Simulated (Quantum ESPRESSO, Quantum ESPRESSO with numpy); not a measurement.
# What limits the mobility in LiF, part 2 of 2

Aim: how strongly do carriers in LiF couple to the lattice, and what mobility can be expected? The cell was relaxed beforehand at this level; its volume lies 5.3 % under that of the starting entry.

Quantum ESPRESSO 7.5; DFT LDA, scalar-relativistic, plane waves, PseudoDojo stringent norm-conserving pseudopotentials.

So far. Step 3 (Effective masses): The refined gap is 7.873 eV, within a few meV of the value on the ground-state mesh. Step 4 (Deformation potentials): One per cent more volume, by uniform scaling, moves the gap of 7.87 eV by -56 meV.

### 7. Zone-centre modes with the field of longitudinal waves

The input, dynmat.in:

```
&INPUT
  fildyn = 'g.dyn'
  asr    = 'simple'
  fileig = 'dynmat.eig'
  q(1)   = 1.0
  q(2)   = 0.0
  q(3)   = 0.0
/
```

The run is started by

```console
dynmat.x -in dynmat.in > dynmat.out
```

What it wrote:

```text
[banner, memory and clock lines left out]
Program DYNMAT v.7.5

     Reading Dynamical Matrix from file g.dyn
     ...Force constants read
     ...epsilon and Z* read

     Polarizability (A^3 units)
     multiply by 0.762318 for Clausius-Mossotti correction
         2.733163   -0.000000    0.000000
        -0.000000    2.733163    0.000000
         0.000000    0.000000    2.781809

     IR activities are in (D/A)^2/amu units

# mode   [cm-1]    [THz]      IR
    1     -0.00   -0.0000    0.0000
    2     -0.00   -0.0000    0.0000
    3      0.00    0.0000    0.0000
[...]
freq (    8) =      14.965364 [THz] =     499.190823 [cm-1]
[...]
freq (    9) =      14.965364 [THz] =     499.190823 [cm-1]
[...]
freq (   10) =      14.967916 [THz] =     499.275920 [cm-1]
[...]
freq (   11) =      16.653645 [THz] =     555.505803 [cm-1]
[...]
freq (   12) =      21.289941 [THz] =     710.155975 [cm-1]
[...]
(  0.242621   0.000000    -0.000000   0.000000     0.000000   0.000000   )
 (  0.242621   0.000000    -0.000000   0.000000     0.000000   0.000000   )
 **************************************************************************
```

Elapsed: 0.45 s, on 1 thread of Arm Neoverse V1, shared host; peak memory 0.31 GiB.

### 8. Zone-centre modes with the field of longitudinal waves

The input, dynmat.in:

```
&INPUT
  fildyn = 'g.dyn'
  asr    = 'simple'
  fileig = 'dynmat.eig'
  q(1)   = 0.0
  q(2)   = 0.0
  q(3)   = 1.0
/
```

The run is started by

```console
dynmat.x -in dynmat.in > dynmat.out
```

What it wrote:

```text
[banner, memory and clock lines left out]
Program DYNMAT v.7.5

     Reading Dynamical Matrix from file g.dyn
     ...Force constants read
     ...epsilon and Z* read

     Polarizability (A^3 units)
     multiply by 0.762318 for Clausius-Mossotti correction
         2.733163   -0.000000    0.000000
        -0.000000    2.733163    0.000000
         0.000000    0.000000    2.781809

     IR activities are in (D/A)^2/amu units

# mode   [cm-1]    [THz]      IR
    1      0.00    0.0000    0.0000
    2      0.00    0.0000    0.0000
    3      0.00    0.0000    0.0000
[...]
freq (    8) =      14.965364 [THz] =     499.190823 [cm-1]
[...]
freq (    9) =      14.967916 [THz] =     499.275920 [cm-1]
[...]
freq (   10) =      14.967916 [THz] =     499.275920 [cm-1]
[...]
freq (   11) =      16.653645 [THz] =     555.505803 [cm-1]
[...]
freq (   12) =      20.128111 [THz] =     671.401523 [cm-1]
[...]
(  0.000000   0.000000    -0.000000   0.000000    -0.242621   0.000000   )
 ( -0.000000   0.000000     0.000000   0.000000    -0.242621   0.000000   )
 **************************************************************************
```

The job ended after 0.45 s (1 thread; peak memory 0.31 GiB).

### 9. Polaron and mobility models

The masses and dielectric data now enter closed formulas: Feynman's polaron for polar coupling.

This step: DFT LDA, scalar-relativistic, plane waves, PseudoDojo stringent norm-conserving pseudopotentials (Quantum ESPRESSO with numpy post-processing).

Isotropic Froehlich model, one effective LO mode; binding, v, w, mass and radius near 0 K, while the mobility takes v and w at 300 K. Polarons, by row:

```csv
carrier,Froehlich alpha,alpha hw (meV),Feynman binding energy (meV),v,w,model mass v²/w² (band masses),radius (Å),Hellwarth mobility at 300 K (cm²/Vs)
electron,3.27,280,295,3.44,2.45,1.97,9.49,10.8
hole,6.45,553,632,5.17,1.69,9.31,2.91,0.972
```

Polar modes alone. Table of electron mobility, Hellwarth polaron by temperature:

```csv
temperature (K),"electron mobility, Hellwarth polaron (cm²/Vs)"
100,3240
150,170
200,41.3
300,10.8
400,5.7
500,3.98
700,2.72
```

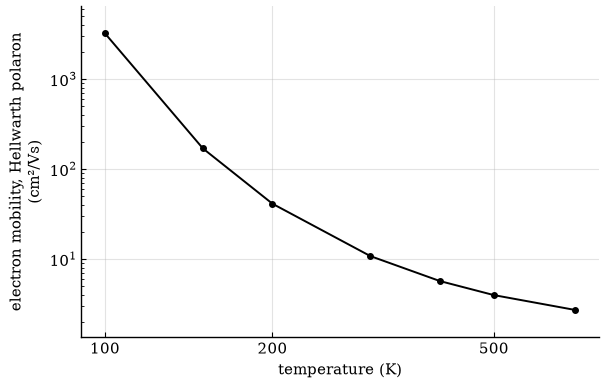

Electron mobility, Hellwarth polaron against temperature.

Polar modes alone. Hole mobility, Hellwarth polaron against temperature:

```csv
temperature (K),"hole mobility, Hellwarth polaron (cm²/Vs)"
100,302
150,17
200,4.14
300,0.972
400,0.462
500,0.303
700,0.205
```

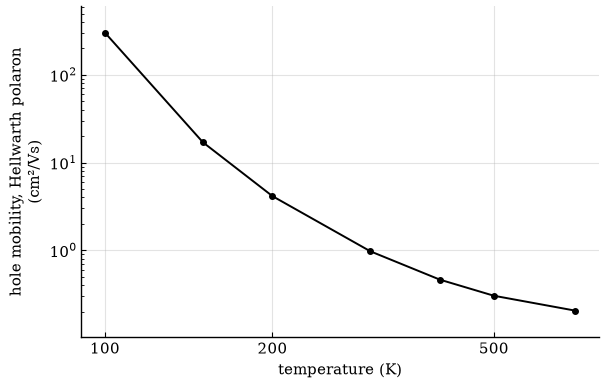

Hole mobility, Hellwarth polaron against temperature.

Formulas: α = (e²/4πε₀ħ)(1/ε∞ − 1/ε₀)√(m/2ħω) with the density-of-states mass of one valley; Feynman's variational v and w at temperature (Ōsaka), with Hellwarth's mobility on the conductivity mass; acoustic rate ∝ D² kT g(E)/C; Brooks–Herring impurities; elastic rates added at each energy, and the polar term solved with its in-scattering on Rode's ladder of energies E ± ħω; hydrogenic level 13.6 eV · m/ε₀² on the conductivity mass.

The models took:

| Item | Value |
| --- | --- |
| masses from | DFT LDA, scalar-relativistic, plane waves, PseudoDojo stringent norm-conserving pseudopotentials  |
| coupling from | DFT LDA, scalar-relativistic, plane waves, PseudoDojo stringent norm-conserving pseudopotentials  |
| ε∞ | 1.935  |
| ε static | 4.173  |
| LO energy | 85.65 meV, effective (Hellwarth-Biaggio B) |
| longitudinal modulus | 85.7 GPa |
| potential reference | deepest semicore band  |
| electron DOS mass | 0.876 m_e, one valley and band |
| electron conductivity mass | 0.875 m_e |
| electron valleys or bands | 1  |
| hole DOS mass | 3.41 m_e, one valley and band |
| hole conductivity mass | 2.28 m_e |
| hole valleys or bands | 1  |

### 10. What came out

| Item | Value |
| --- | --- |
| electron polaron | α = 3.27, binding 295 meV, Hellwarth mobility (polar modes) 10.8 cm²/Vs at 300 K |
| hole polaron | α = 6.45, binding 632 meV, Hellwarth mobility (polar modes) 0.972 cm²/Vs at 300 K |

What this shows: The electron couples with intermediate strength. The hole couples strongly (α over 6): the continuum model fails near the lattice spacing, and a small polaron is likely. No relaxation-time mobility is given for the electron: its polar coupling is too strong for a scattering picture. No relaxation-time mobility is given for the hole: its polar coupling is too strong for a scattering picture. The continuum model cannot tell whether a carrier traps itself on a few atoms, as holes do in many halides and oxides. The polaron radius of the hole lies under the size of the cell, where the continuum picture fails. The pressure coefficient in the table follows from the strain along each axis, since pressure strains this cell unevenly. The masses differ strongly by direction, which one averaged mobility hides. These are closed-form models on parabolic, isotropic bands, good for trends. They leave out intervalley, optical deformation and piezoelectric scattering, so where polar coupling is weak the mobilities can be several times too high, for holes up to ten times. Semilocal functionals usually give gaps that are too small, and light masses that are too light along with them. Below cubic symmetry pressure strains the axes unequally, so the pressure coefficient is built from the potentials along the axes and differs from −a/B.

[Launcher and loader lines and one remark on files are left out of these logs.]

[Logs are printed without paths, hosts, clocks, repeated set-up lines and the standing remarks that a program may print on its own settings, such as how far it seeks lower states.]

[Hosts, paths, dates, database ids (printed as entryN), source tags and the programs' standing remarks are cut or masked in the printed files.]
